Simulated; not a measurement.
# CH2+ (doublet): correlated methods under varied settings

Aim: run CH2+ (doublet) at one geometry under a spread of methods and options, and see what each costs and gives.

The runs use an electronic-structure code, Gaussian basis; the settings change from run to run.

15 further runs of the same task are left out: 3 that didn't finish, 12 set aside as unsound or not needed.

**1. The geometry**

The geometry is a PBE0/def2-TZVP stationary point (not a proven minimum) of the parent state, kept for this charge and spin.

3 atoms, charge 1, spin multiplicity 2.

Atoms are counted from 1 here; the program's logs count them from 0.

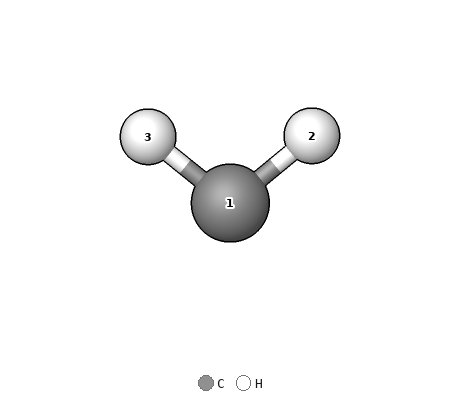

The geometry (carbon grey, hydrogen white); atoms are numbered from 1 in the order of the file.

**2. MRCISD+Q(relaxed)(3,8)/6-31G***

in.yaml

```yaml
crystal:
  periodic: [false, false, false]
  atoms:
    - {symbol: C, position_ang: [0.000000, -0.101062, 0.000000]}
    - {symbol: H, position_ang: [0.000000, 0.602132, -0.862093]}
    - {symbol: H, position_ang: [0.000000, 0.602132, 0.862093]}
basis:
  gaussian: {orbitals: "6-31G*"}
total_charge: 1
magnetization: {spin_polarized: false, initial_magnetization: 1}
correlation: {method: fic_mrcisd_q_relaxed, electrons: outside_noble_gas, active_space: {window: {electrons: 3, orbitals: 8}}}
scf: {lower_state_search: light}
```

Launch:

```
$ dft run in.yaml --threads 1 --pin off --events-out ev --progress --plain --max-ram 2393MiB
```

The log of the run:

```text
Functional definition: HF
  name "HF"
  cite "Fock, Z. Phys. 61, 126 (1930) doi:10.1007/BF01340294"
  parent pbe
  exchange = exact_x
  correlation = 0
206 factors; integrals over basis functions are off by at most 7.1e-4 eV
mean field evaluation 1: about -1048.2718 eV, gradient 8.5e0 eV
mean field evaluation 2: about -1048.2724 eV, gradient 8.5e0 eV
mean field evaluation 4: about -1048.7013 eV, gradient 3.1e-1 eV
mean field evaluation 8: about -1048.7021 eV, gradient 1.2e-4 eV
mean field -1048.70208645 eV, -38.5390908413 hartree, gradient 6.3e-7 eV, S^2 0.750000; 0 other end points of the search recorded, 0 dependent functions left out
reference -1048.70208645 eV, -38.5390908413 hartree; 4, 3 occupied and 15, 16 virtual orbitals, 206 factors
state -1049.76051210 eV, -38.5779872665 hartree
contracted CI cycle   1: correlation -0.00000000 eV, -0.0000000000 hartree, residual 1.02e1 eV
contracted CI cycle   2: correlation -1.30023670 eV, -0.0477828173 hartree, residual 2.83e0 eV
contracted CI cycle   3: correlation -1.41583322 eV, -0.0520309110 hartree, residual 1.10e0 eV
contracted CI cycle   4: correlation -1.43401935 eV, -0.0526992391 hartree, residual 5.33e-1 eV
contracted CI cycle   5: correlation -1.43841969 eV, -0.0528609487 hartree, residual 2.43e-1 eV
contracted CI cycle   6: correlation -1.43943639 eV, -0.0528983115 hartree, residual 1.18e-1 eV
contracted CI cycle   7: correlation -1.43974400 eV, -0.0529096162 hartree, residual 7.24e-2 eV
contracted CI cycle   8: correlation -1.43984050 eV, -0.0529131625 hartree, residual 3.58e-2 eV
contracted CI cycle   9: correlation -1.43986149 eV, -0.0529139336 hartree, residual 1.51e-2 eV
contracted CI cycle  10: correlation -1.43986478 eV, -0.0529140547 hartree, residual 6.09e-3 eV
contracted CI cycle  11: correlation -1.43986533 eV, -0.0529140750 hartree, residual 2.59e-3 eV
contracted CI cycle  12: correlation -1.43986545 eV, -0.0529140791 hartree, residual 1.21e-3 eV
contracted CI cycle  13: correlation -1.43986547 eV, -0.0529140800 hartree, residual 5.80e-4 eV
state -1049.76051210 eV, -38.5779872665 hartree; corrected -1051.23754556 eV, -38.6322672448 hartree
Total energy: -1051.23754556 eV, -38.6322672448 hartree
```

Run time: 1.9 s. Hardware: 1 thread of Arm Neoverse V1, shared host.

From the report: 120 determinants; active occupations 1.97, 1.00, 0.02, 0.01, 0.00, 0.00, 0.00, 0.00.

**3. BCCD on ROHF/aug-cc-pVDZ**

in.yaml

```yaml
crystal:
  periodic: [false, false, false]
  atoms:
    - {symbol: C, position_ang: [0.000000, -0.101062, 0.000000]}
    - {symbol: H, position_ang: [0.000000, 0.602132, -0.862093]}
    - {symbol: H, position_ang: [0.000000, 0.602132, 0.862093]}
basis:
  gaussian: {orbitals: aug-cc-pVDZ, fitting: {mean_field: def2-universal-jkfit}, point_charges: [{charge: -1.00, position_ang: [3.849, 0.165, -0.565]}]}
total_charge: 1
magnetization: {spin_polarized: false, initial_magnetization: 1}
correlation: {method: bccd, electrons: outside_noble_gas}
```

Same command.

The log of the run:

```text
Functional definition: HF
  name "HF"
  cite "Fock, Z. Phys. 61, 126 (1930) doi:10.1007/BF01340294"
  parent pbe
  exchange = exact_x
  correlation = 0
111 factors; integrals over basis functions are off by at most 3.0e-1 eV
mean field evaluation 1: about -1052.0875 eV, gradient 9.3e0 eV
mean field evaluation 2: about -1052.5508 eV, gradient 2.3e0 eV
mean field evaluation 4: about -1052.6054 eV, gradient 1.1e-1 eV
mean field evaluation 8: about -1052.5509 eV, gradient 2.3e0 eV
mean field evaluation 16: about -1049.7776 eV, gradient 5.8e-2 eV
mean field -1052.60560694 eV, -38.6825425732 hartree, gradient 1.3e-6 eV, S^2 0.750000; 1 other end points of the search recorded, 0 dependent functions left out
mean field evaluation 32: about -1052.5736 eV, gradient 2.5e0 eV
determinant -1052.60560694 eV, -38.6825425732 hartree, with singles and doubles -1055.37136351 eV, -38.7841822525 hartree
determinant -1049.77761692 eV, -38.5786158568 hartree, with singles and doubles -1052.90916961 eV, -38.6936982958 hartree
1 core orbitals not correlated: weight in the atoms' cores, before any rotation towards them, 1.000 or more for the frozen orbitals, at most 0.000 for the correlated occupied ones
reference -1052.60560694 eV, -38.6825425732 hartree; 3, 2 occupied and 37, 38 virtual orbitals, 111 factors
second order -2.13733087 eV of doubles, -0.03390399 eV of singles
cycle   1  -2.75292553 eV  change   -1.6e-1 eV  update   1.4e-2
cycle   2  -2.75794711 eV  change   -5.0e-3 eV  update   3.9e-3
cycle   3  -2.76025139 eV  change   -2.3e-3 eV  update   1.2e-3
cycle   4  -2.76078505 eV  change   -5.3e-4 eV  update   3.6e-4
cycle   5  -2.76087542 eV  change   -9.0e-5 eV  update   1.4e-4
cycle   6  -2.76091238 eV  change   -3.7e-5 eV  update   4.7e-5
cycle   7  -2.76092013 eV  change   -7.8e-6 eV  update   1.5e-5
cycle   8  -2.76091885 eV  change    1.3e-6 eV  update   5.5e-6
Total energy: -1055.36652579 eV, -38.7840044696 hartree
```

Wall time 0.39 s (1 thread of Arm Neoverse V1, shared host).

From the report: correlation -2.7609 eV; largest double amplitude 0.06.

**4. BCCD/cc-pVTZ**

in.yaml

```yaml
crystal:
  periodic: [false, false, false]
  atoms:
    - {symbol: C, position_ang: [0.000000, -0.101062, 0.000000]}
    - {symbol: H, position_ang: [0.000000, 0.602132, -0.862093]}
    - {symbol: H, position_ang: [0.000000, 0.602132, 0.862093]}
basis:
  gaussian: {orbitals: cc-pVTZ}
total_charge: 1
magnetization: {spin_polarized: true, initial_magnetization: 1}
hamiltonian: {xc: {name: B3LYP}}
correlation: {method: bccd, electrons: outside_noble_gas, diis_vectors: 4}
```

Same command.

The log of the run:

```text
Functional definition: B3LYP
  name "B3LYP"
  cite "Stephens, Devlin, Chabalowski & Frisch, J. Phys. Chem. 98, 11623 (1994) doi:10.1021/j100096a001"
  cite "Becke, Phys. Rev. A 38, 3098 (1988) doi:10.1103/PhysRevA.38.3098"
  cite "Lee, Yang & Parr, Phys. Rev. B 37, 785 (1988) doi:10.1103/PhysRevB.37.785"
  cite "Vosko, Wilk & Nusair, Can. J. Phys. 58, 1200 (1980) doi:10.1139/p80-159"
  parameter a0 = 0.2
  parameter ax = 0.72
  parameter ac = 0.81
  exchange = (1 - a0 - ax)*slater_x + ax*b88_x + a0*exact_x
  correlation = (1 - ac)*vwn_rpa_c + ac*lyp_c
324 factors; integrals over basis functions are off by at most 7.7e-4 eV
mean field evaluation 1: about -1053.3456 eV, gradient 1.8e1 eV
mean field evaluation 2: about -1053.3444 eV, gradient 1.8e1 eV
mean field evaluation 4: about -1054.7782 eV, gradient 1.1e0 eV
mean field evaluation 8: about -1054.7842 eV, gradient 5.3e-3 eV
mean field evaluation 16: about -1054.7842 eV, gradient 1.2e-6 eV
mean field -1054.78422865 eV, -38.7626054443 hartree, gradient 1.2e-6 eV, S^2 0.751399; 0 other end points of the search recorded, 0 dependent functions left out
1 core orbitals not correlated: weight in the atoms' cores, before any rotation towards them, 1.000 or more for the frozen orbitals, at most 0.000 for the correlated occupied ones
reference -1049.02211913 eV, -38.5508518254 hartree; 3, 2 occupied and 54, 55 virtual orbitals, 324 factors
second order -2.70124067 eV of doubles, -0.10276492 eV of singles
cycle   1  -3.15616552 eV  change   -3.5e-1 eV  update   3.8e-2
cycle   2  -3.28669655 eV  change   -1.3e-1 eV  update   1.4e-2
cycle   3  -3.29820001 eV  change   -1.2e-2 eV  update   4.0e-3
cycle   4  -3.29848428 eV  change   -2.8e-4 eV  update   1.5e-3
cycle   5  -3.29889893 eV  change   -4.1e-4 eV  update   5.1e-4
cycle   6  -3.29895256 eV  change   -5.4e-5 eV  update   1.0e-4
cycle   7  -3.29898362 eV  change   -3.1e-5 eV  update   3.6e-5
cycle   8  -3.29897567 eV  change    8.0e-6 eV  update   1.0e-5
cycle   9  -3.29896822 eV  change    7.5e-6 eV  update   3.6e-6
cycle  10  -3.29896593 eV  change    2.3e-6 eV  update   1.1e-6
Total energy: -1052.32108507 eV, -38.6720865873 hartree
```

Wall time 1.4 s (1 thread of Arm Neoverse V1, shared host).

From the report: ⟨S²⟩ of the determinant 0.751 (pure doublet: 0.75); correlation -3.2990 eV; largest double amplitude 0.06.

**5. HF/6-31++G****

in.yaml

```yaml
crystal:
  periodic: [false, false, false]
  atoms:
    - {symbol: C, position_ang: [0.000000, -0.101062, 0.000000]}
    - {symbol: H, position_ang: [0.000000, 0.602132, -0.862093]}
    - {symbol: H, position_ang: [0.000000, 0.602132, 0.862093]}
basis:
  gaussian: {orbitals: "6-31++G**", fitting: {mean_field: def2-universal-jkfit}}
total_charge: 1
magnetization: {spin_polarized: false, initial_magnetization: 1}
hamiltonian: {xc: hf}
accuracy: high
output: {orbitals: {seedname: orbitals}}
```

The command is unchanged.

The log of the run:

```text
Functional definition: HF
  name "HF"
  cite "Fock, Z. Phys. 61, 126 (1930) doi:10.1007/BF01340294"
  parent pbe
  exchange = exact_x
  correlation = 0
111 factors; integrals over basis functions are off by at most 2.3e-1 eV
mean field evaluation 1: about -1048.3233 eV, gradient 1.0e1 eV
mean field evaluation 2: about -1048.7870 eV, gradient 2.3e0 eV
mean field evaluation 4: about -1048.8349 eV, gradient 1.1e-1 eV
mean field evaluation 8: about -1048.8350 eV, gradient 2.7e-8 eV
mean field -1048.83497875 eV, -38.5439745433 hartree, gradient 2.7e-8 eV, S^2 0.750000; 0 other end points of the search recorded, 0 dependent functions left out
reference -1048.83497875 eV, -38.5439745433 hartree; 4, 3 occupied and 27, 28 virtual orbitals, 111 factors
Total energy: -1048.83497875 eV, -38.5439745433 hartree
```

Run time: 0.06 s. Hardware: 1 thread of Arm Neoverse V1, shared host.

**6. BCCD on ROHF/cc-pVDZ**

in.yaml

```yaml
crystal:
  periodic: [false, false, false]
  atoms:
    - {symbol: C, position_ang: [0.000000, -0.101062, 0.000000]}
    - {symbol: H, position_ang: [0.000000, 0.602132, -0.862093]}
    - {symbol: H, position_ang: [0.000000, 0.602132, 0.862093]}
basis:
  gaussian: {orbitals: cc-pVDZ}
total_charge: 1
magnetization: {spin_polarized: false, initial_magnetization: 1}
correlation: {method: bccd, electrons: outside_noble_gas}
output: {forces: true}
```

Launched as before.

The log of the run:

```text
Functional definition: HF
  name "HF"
  cite "Fock, Z. Phys. 61, 126 (1930) doi:10.1007/BF01340294"
  parent pbe
  exchange = exact_x
  correlation = 0
221 factors; integrals over basis functions are off by at most 5.7e-4 eV
mean field evaluation 1: about -1048.4143 eV, gradient 8.2e0 eV
mean field evaluation 2: about -1048.4137 eV, gradient 8.2e0 eV
mean field evaluation 4: about -1048.8601 eV, gradient 3.0e-1 eV
mean field evaluation 8: about -1048.8611 eV, gradient 3.9e-5 eV
mean field evaluation 16: about -1048.8611 eV, gradient 1.0e-6 eV
mean field evaluation 32: about -1046.1719 eV, gradient 1.0e-4 eV
mean field -1048.86112484 eV, -38.5449353944 hartree, gradient 1.0e-6 eV, S^2 0.750000; 1 other end points of the search recorded, 0 dependent functions left out
determinant -1048.86112484 eV, -38.5449353944 hartree, with singles and doubles -1051.57605171 eV, -38.6447071163 hartree
determinant -1046.17189749 eV, -38.4461081121 hartree, with singles and doubles -1049.24238283 eV, -38.5589463668 hartree
1 core orbitals not correlated: weight in the atoms' cores, before any rotation towards them, 1.000 or more for the frozen orbitals, at most 0.000 for the correlated occupied ones
reference -1048.86112484 eV, -38.5449353944 hartree; 3, 2 occupied and 20, 21 virtual orbitals, 221 factors
second order -2.09188187 eV of doubles, -0.03314566 eV of singles
cycle   1  -2.70339973 eV  change   -1.4e-1 eV  update   1.2e-2
cycle   2  -2.70726222 eV  change   -3.9e-3 eV  update   3.2e-3
cycle   3  -2.70923521 eV  change   -2.0e-3 eV  update   9.5e-4
cycle   4  -2.70972714 eV  change   -4.9e-4 eV  update   3.1e-4
cycle   5  -2.70979569 eV  change   -6.9e-5 eV  update   1.1e-4
cycle   6  -2.70982592 eV  change   -3.0e-5 eV  update   3.5e-5
cycle   7  -2.70983223 eV  change   -6.3e-6 eV  update   9.3e-6
cycle   8  -2.70983180 eV  change    4.3e-7 eV  update   3.0e-6
cycle   9  -2.70983094 eV  change    8.6e-7 eV  update   1.0e-6
the calculation of the forces begins
Total energy: -1051.57095579 eV, -38.6445198448 hartree
Atom 0 at     0.000000    -0.101062     0.000000 Å, force     0.000000     2.616291     0.000000 eV/Å
Atom 1 at     0.000000     0.602132    -0.862093 Å, force     0.000000    -1.308145    -1.539669 eV/Å
Atom 2 at     0.000000     0.602132     0.862093 Å, force     0.000000    -1.308145     1.539669 eV/Å
Dipole moment:     0.000000     0.151048    -0.000000 e Å
```

Run time: 0.6 s. Hardware: 1 thread of Arm Neoverse V1, shared host.

From the report: correlation -2.7098 eV; largest double amplitude 0.07.

(Continued in part 2 of 2.)
